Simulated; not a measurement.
# MnSe: further runs on the relaxed cell, part 2 of 2

Aim: for MnSe, compute bands, density of states and charges, compare with the cell as listed and measure the bulk modulus from energies at several volumes.

DFT PBE, scalar-relativistic, plane waves, PAW. Earlier steps stand in the parts before.

**8. Point at V/V0 = 0.91**

The COD entry's cell or inner coordinates are ideal or old and differ from later refinements, so a difference from it is no clean test against experiment.

input.yaml reads:

```yaml
crystal:
  lattice:
    - [0.0, 2.6076171251, 2.6076171251]
    - [2.6076171251, 0.0, 2.6076171251]
    - [2.6076171251, 2.6076171251, 0.0]
  atoms:
    - { symbol: Mn, position: [0.0, 0.0, 0.0], spin: 4.6 }
    - { symbol: Se, position: [0.5, 0.5, 0.5], spin: 0.11 }
basis:
  ecutwfc: 420
kpoints:
  mp_grid: { grid: [14, 14, 14] }
hamiltonian:
  xc: pbe
scf:
  occupations: { method: gaussian, width: 0.1 }
output:
  forces: true
  stress: true
  eigenvalues: true
  populations: true
magnetization:
  spin_polarized: true
```

Launch:

```
$ dft run input.yaml --threads 1 --pin off --max-ram 2560MiB --backend cpu --events-out ev --progress --plain --runs-dir out
```

The program printed (excerpt; [...] marks lines left out):

```text
[...]
SCF converged after 12 iterations
Magnetization: 4.3698 μB (17.6849 up, 13.3151 down)
Absolute magnetization: 4.3721 μB (∫|ρ↑−ρ↓|, with the PAW one-centre terms)
Spin contamination: 0.0499 ħ² per cell (⟨S²⟩ above its minimum at these occupations)
Per-site moments (μB) at R_I (Å): [(3.9600762300150043, 1.07564206410375), (0.08345475148385362, 1.07564206410375)]
Free energy (F): -9368.496144 eV
[...]
E sigma→0 (E₀):  -9368.493678 eV
Entropy (-TS):   -0.004932 eV (-2.466 meV/atom)
Fermi energy:    13.240573 eV
[...]
--- Forces (eV/Å), atoms counted from 1 ---
  atom   1  Mn    -0.00000000    -0.00000000     0.00000000
  atom   2  Se    -0.00000000     0.00000000     0.00000000
[...]
--- Stress (GPa, compression-positive) ---
        6.174875       0.000000      -0.000000
       -0.000000       6.174875       0.000000
        0.000000       0.000000       6.174875
  P = ⅓ Tr σ = 6.1749 GPa (61.749 kbar)
--- Band table (eV; the first three rows and the last of 208) ---
  k-point 0 ↑: bands = ["-68.5642", "-37.3253", "-37.3253", "-37.3253", "-35.0791", "-35.0791", "-35.0692", "-35.0692", "-35.0692", "-2.1604", "9.8139", "9.8139", "9.8139", "9.9238", "9.9238", "11.6775", "11.6775", "11.6775", "15.2418", "21.9144", "21.9144", "21.9144"]
[...]
--- Löwdin populations: 2 sites ---
  site symbol       q [e]    m [muB]
     0     Mn     14.1288     4.1786
     1     Se     16.7099     0.1638
  spilling = 0.005205 (of n_electrons = 31.000000)
```

Wall time 11 s (1 thread of Intel Xeon Platinum 8488C (Sapphire Rapids), shared host); peak memory 0.53 GiB.

**9. Point at V/V0 = 1.10**

input.yaml, as its differences from that of step 8:

```diff
@@ -2,5 +2,5 @@
   lattice:
-    - [0.0, 2.6076171251, 2.6076171251]
-    - [2.6076171251, 0.0, 2.6076171251]
-    - [2.6076171251, 2.6076171251, 0.0]
+    - [0.0, 2.7777570306, 2.7777570306]
+    - [2.7777570306, 0.0, 2.7777570306]
+    - [2.7777570306, 2.7777570306, 0.0]
   atoms:
@@ -21,2 +21,6 @@
   populations: true
+  write_density: true
+  write_potential: true
+  elf: true
+  volumetric_format: npy
 magnetization:
```

Launch:

```
$ dft run input.yaml --threads 1 --pin off --max-ram 2560MiB --backend cpu --events-out ev --progress --plain --runs-dir out
```

The program printed (excerpt; [...] marks lines left out):

```text
[...]
SCF converged after 13 iterations
Magnetization: 4.8528 μB (17.9264 up, 13.0736 down)
Absolute magnetization: 4.8531 μB (∫|ρ↑−ρ↓|, with the PAW one-centre terms)
Spin contamination: 0.0274 ħ² per cell (⟨S²⟩ above its minimum at these occupations)
Per-site moments (μB) at R_I (Å): [(4.393075181986152, 1.1458247751225001), (0.13029026481661696, 1.1458247751225001)]
Free energy (F): -9368.504129 eV
[...]
E sigma→0 (E₀):  -9368.502330 eV
Entropy (-TS):   -0.003600 eV (-1.800 meV/atom)
Fermi energy:    10.185314 eV
[...]
--- Forces (eV/Å), atoms counted from 1 ---
  atom   1  Mn    -0.00000000     0.00000000     0.00000000
  atom   2  Se    -0.00000000    -0.00000000     0.00000000
[...]
--- Stress (GPa, compression-positive) ---
       -4.000626      -0.000000       0.000000
       -0.000000      -4.000626      -0.000000
        0.000000      -0.000000      -4.000626
  P = ⅓ Tr σ = -4.0006 GPa (-40.006 kbar)
--- Band table (eV; the first three rows and the last of 208) ---
  k-point 0 ↑: bands = ["-71.9433", "-40.6914", "-40.6914", "-40.6914", "-37.5593", "-37.5593", "-37.5541", "-37.5541", "-37.5541", "-3.9345", "6.7332", "6.7332", "6.7332", "6.8201", "6.8201", "8.7830", "8.7830", "8.7830", "10.8393", "18.3287", "18.3287", "18.3287"]
[...]
--- Löwdin populations: 2 sites ---
  site symbol       q [e]    m [muB]
     0     Mn     13.9759     4.5927
     1     Se     16.8840     0.2181
  spilling = 0.004520 (of n_electrons = 31.000000)
```

Wall time 15 s (1 thread of Intel Xeon Platinum 8488C (Sapphire Rapids), shared host); peak memory 0.53 GiB.

By site:

| atom | moment in the atom's sphere (μB) | Löwdin electrons |
| --- | --- | --- |
| Mn1 | 4.39 | 13.98 |
| Se2 | 0.13 | 16.88 |

Axes a, b and c in the maps are those of this run's conventional cell (a, b, c = 5.556, 5.556, 5.556 Å).

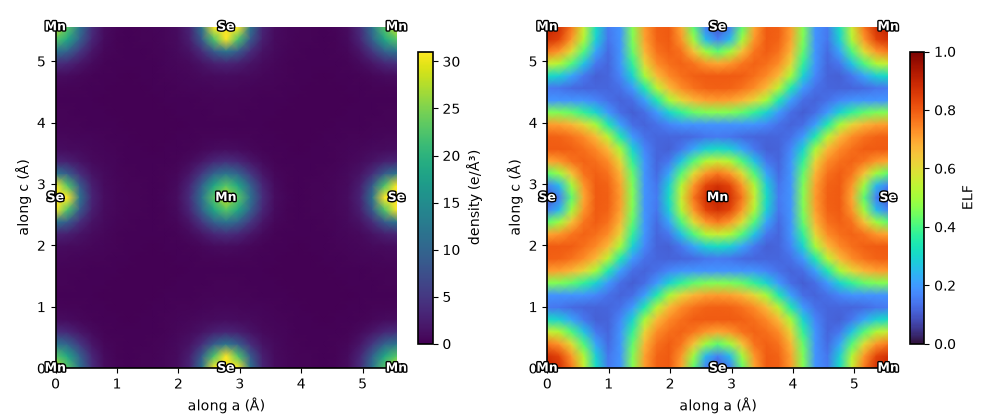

Density (left) and ELF (right) in a lattice plane of the grid's cell (edges 5.56 and 5.56 Å, at 0.000 of the third edge), which holds Mn and Se. Only atoms in the plane are labelled; the density scale stops at 31.05 e/Å³. Both are smooth fields of the valence electrons: close to the nuclei they are not physical.

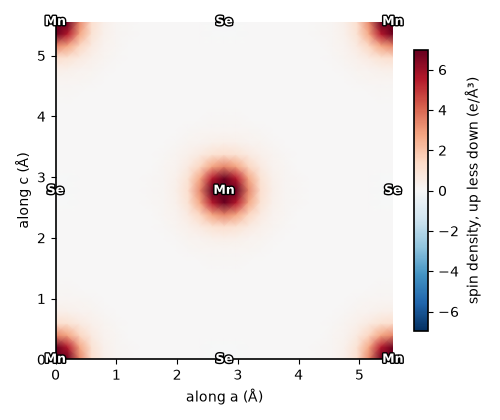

Spin density in a lattice plane of the grid's cell (edges 5.56 and 5.56 Å, at 0.000 of the third edge), which holds Mn and Se.

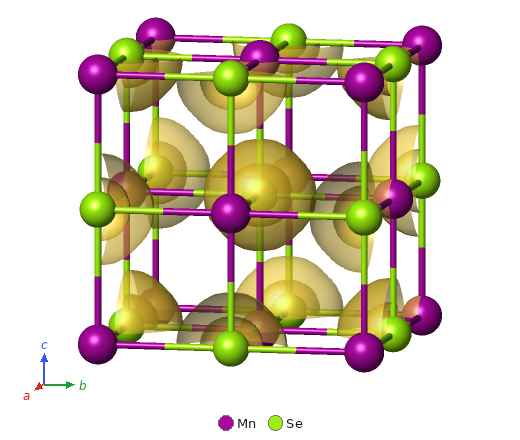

Surface of ELF = 0.74, drawn in one cell.

Outside the cores ELF peaks at 0.80 in the shell around Se, 0.8 Å from Se.

**10. The cell scaled to 0.88 of its volume**

input.yaml reads:

```yaml
crystal:
  lattice:
    - [0.0, 2.5786412031, 2.5786412031]
    - [2.5786412031, 0.0, 2.5786412031]
    - [2.5786412031, 2.5786412031, 0.0]
  atoms:
    - { symbol: Mn, position: [0.0, 0.0, 0.0], spin: 4.6 }
    - { symbol: Se, position: [0.5, 0.5, 0.5], spin: 0.11 }
basis:
  ecutwfc: 420
kpoints:
  mp_grid: { grid: [14, 14, 14] }
hamiltonian:
  xc: pbe
scf:
  occupations: { method: gaussian, width: 0.1 }
output:
  forces: true
  stress: true
  eigenvalues: true
  populations: true
magnetization:
  spin_polarized: true
```

Launch:

```
$ dft run input.yaml --threads 1 --pin off --max-ram 2560MiB --backend cpu --events-out ev --progress --plain --runs-dir out
```

The program printed (excerpt; [...] marks lines left out):

```text
Warning: RAYON_NUM_THREADS=1 ignored (pool sized by the plan → 1); use --threads N
[...]
Pseudopotentials: kind: paw
Pseudopotential: Mn, paw, valence charge 15, recommended cutoff 420 eV (normal), Mn.paw
Pseudopotential: Se, paw, valence charge 16, recommended cutoff 420 eV (normal), Se.paw
Functional definition: PBE
[...]
Crystal: 2 atoms, lattice volume = 34.293 Å³
Basis set: ecut = 420 eV, 645 PW (Γ), exchange–correlation on 50×50×50 points (8 copies of the dense FFT grid, shifted against one another)
Bands: 22, of which v1, the nominal top of the filled ones, is band 16 counted from 1 (15 counted from 0)
Symmetry: 48 space group operations
Space group: Fm-3m (ITA 225), of the structure as read, at distance tolerance 3.2e-5 Å
Magnetic group: BNS 225.116 (UNI 1618), of the structure as read, at distance tolerance 3.2e-5 Å
k-points: 104 of 2744
[...]
Starting moments: Σ|m| = 4.71 μB on 2 of 2 sites
[...]
Absolute magnetization: 4.2660 μB (∫|ρ↑−ρ↓|, with the PAW one-centre terms)
Spin contamination: 0.0516 ħ² per cell (⟨S²⟩ above its minimum at these occupations)
Per-site moments (μB) at R_I (Å): [(3.8620807870683356, 1.06368949627875), (0.07719963859132867, 1.06368949627875)]
Free energy (F): -9368.441310 eV
[...]
E sigma→0 (E₀):  -9368.438107 eV
Entropy (-TS):   -0.006406 eV (-3.203 meV/atom)
Fermi energy:    13.823913 eV
[...]
--- Forces (eV/Å), atoms counted from 1 ---
  atom   1  Mn    -0.00000000     0.00000000     0.00000000
  atom   2  Se    -0.00000000     0.00000000    -0.00000000
[...]
--- Stress (GPa, compression-positive) ---
        8.835640       0.000000      -0.000000
       -0.000000       8.835640      -0.000000
        0.000000       0.000000       8.835640
  P = ⅓ Tr σ = 8.8356 GPa (88.356 kbar)
--- Band table (eV; the first three rows and the last of 208) ---
[... band rows left out ...]
[...]
--- Löwdin populations: 2 sites ---
  site symbol       q [e]    m [muB]
     0     Mn     14.1625     4.0822
     1     Se     16.6721     0.1556
  spilling = 0.005335 (of n_electrons = 31.000000)
```

Wall time 10 s (1 thread of Intel Xeon Platinum 8488C (Sapphire Rapids), shared host); peak memory 0.52 GiB.

By site:

| atom | moment in the atom's sphere (μB) | Löwdin electrons |
| --- | --- | --- |
| Mn1 | 3.86 | 14.16 |
| Se2 | 0.08 | 16.67 |

The Löwdin counts miss 0.17 of the 31 electrons, which the atomic orbitals do not span, so they are no charges.

**11. Fit of the equation of state**

| volume (Å³/atom) | energy above the lowest point (meV/atom) | pressure (GPa) | gap on the mesh (eV) | largest moment (μB) |
| --- | --- | --- | --- | --- |
| 17.146 | 56.9 | 8.84 | 0.00 | 3.86 |
| 17.731 | 29.1 | 6.17 | 0.00 | 3.96 |
| 18.315 | 11.2 | 3.58 | 0.00 | 4.03 |
| 18.900 | 2.5 | 1.48 | 0.00 | 4.10 |
| 19.485 | 0.0 | 0.00 | 0.00 | 4.18 |
| 20.069 | 2.3 | -1.30 | 0.00 | 4.26 |
| 20.654 | 9.2 | -2.53 | 0.00 | 4.32 |
| 21.433 | 24.7 | -4.00 | 0.00 | 4.39 |

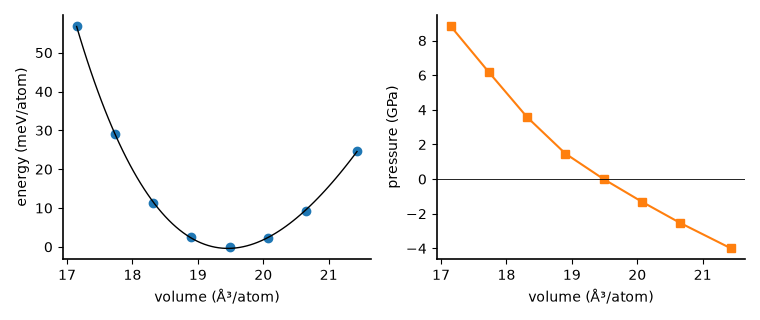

Energy with the third-order Birch-Murnaghan fit and pressure against volume.

**12. Outcome**

The summary covers parts 1 to 2.

```
                     quantity                                                            value
                          gap                                                     none (metal)
    states at the Fermi level                                             0.97 per eV per cell
                Bader charges                                             Mn +1.04, Se -1.04 e
                  listed cell  2.7 meV/atom above the relaxed cell, -1.4 GPa, gap none (metal)
equilibrium volume of the fit                                                    19.46 Å³/atom
                 bulk modulus                                                           50 GPa
      its pressure derivative                                                              5.9
```

What this shows: It comes out metallic. Of the projected weight within 0.25 eV of the Fermi level, the largest part is Mn 3d (65 %) and Se 4p (34 %). Bader charges reach 1.0 e, so charge transfer in this metal is strong. Held at the listed cell, the crystal is under -1.4 GPa and lies 2.7 meV/atom higher. The fit puts the minimum at 19.46 Å³/atom with B = 50 GPa and B' = 5.9. With one magnetic atom in the cell only ferromagnetic order fits, and no U was applied, so an antiferromagnetic state was not tested. Without a U such compounds often come out metallic though many are antiferromagnetic insulators.
